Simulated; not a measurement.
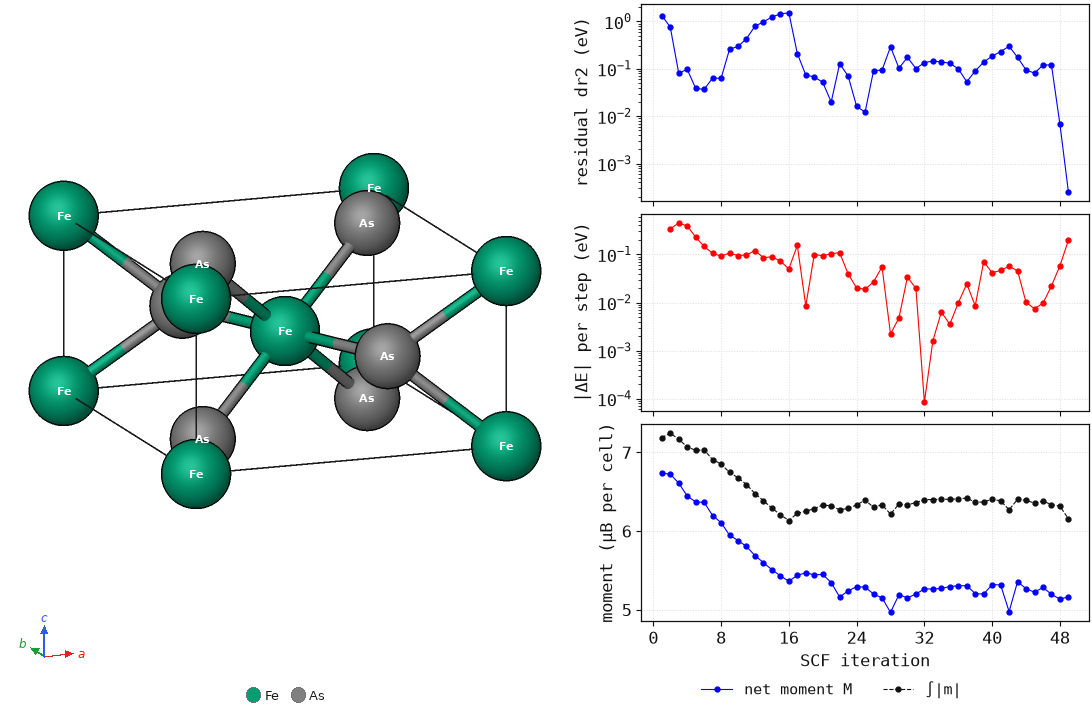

Beside the plot: the structure in its conventional cell.

The plot shows the SCF iterations of a calculation: density residual dr2, step-to-step change of the Harris–Foulkes energy, magnetic moments. dr2 is the charge part; the magnetisation has a residual of its own.

FeAs2 (Pnnm, 6 atoms in the cell); DFT, PBE+U, PAW, plane waves, scalar-relativistic; cutoff 420 eV, 4×4×8 k-mesh, Fermi–Dirac smearing of 0.05 eV, collinear spins, U = 6.9 eV on Fe d.
Setting under test: whole orbital fillings typed (Fe1 5 up 1 down, Fe2 5 up 1 down), symmetry off, no search for lower states.

Was self-consistency reached?

Answer. It did not finish: the time limit cut it off after 49 iterations. The residual is still falling at the last step (down to 2.5 × 10⁻⁴). After iteration 47 the program gave up density mixing and went on by direct minimisation of the free energy. The program keeps the magnetisation out of the quasi-Newton mixer until iteration 16 and then restarts the mixer with it. From the first spectrum the program read the system as a metal and chose the Kerker preconditioner.

Read the residual at the first and at the last step drawn.

Answer. It starts near 1.3 and ends near 2.5 × 10⁻⁴ eV.

How do the moments develop?

Answer. The net moment goes from 6.7 to 5.2 μB per cell, though in an unconverged run this needn't be final.

Run time: the run behind this (6 atoms in its input) was stopped at its time limit after 5.6 min of wall time on 2 threads of Arm Neoverse V2, with a peak memory of 2.2 GiB. The command was `dft run input.yaml --threads 2 --pin off --max-ram 5120MiB --backend cpu --events-out ev --progress --plain --runs-dir out`. The host was shared, so the time is rough. The program was a development build.
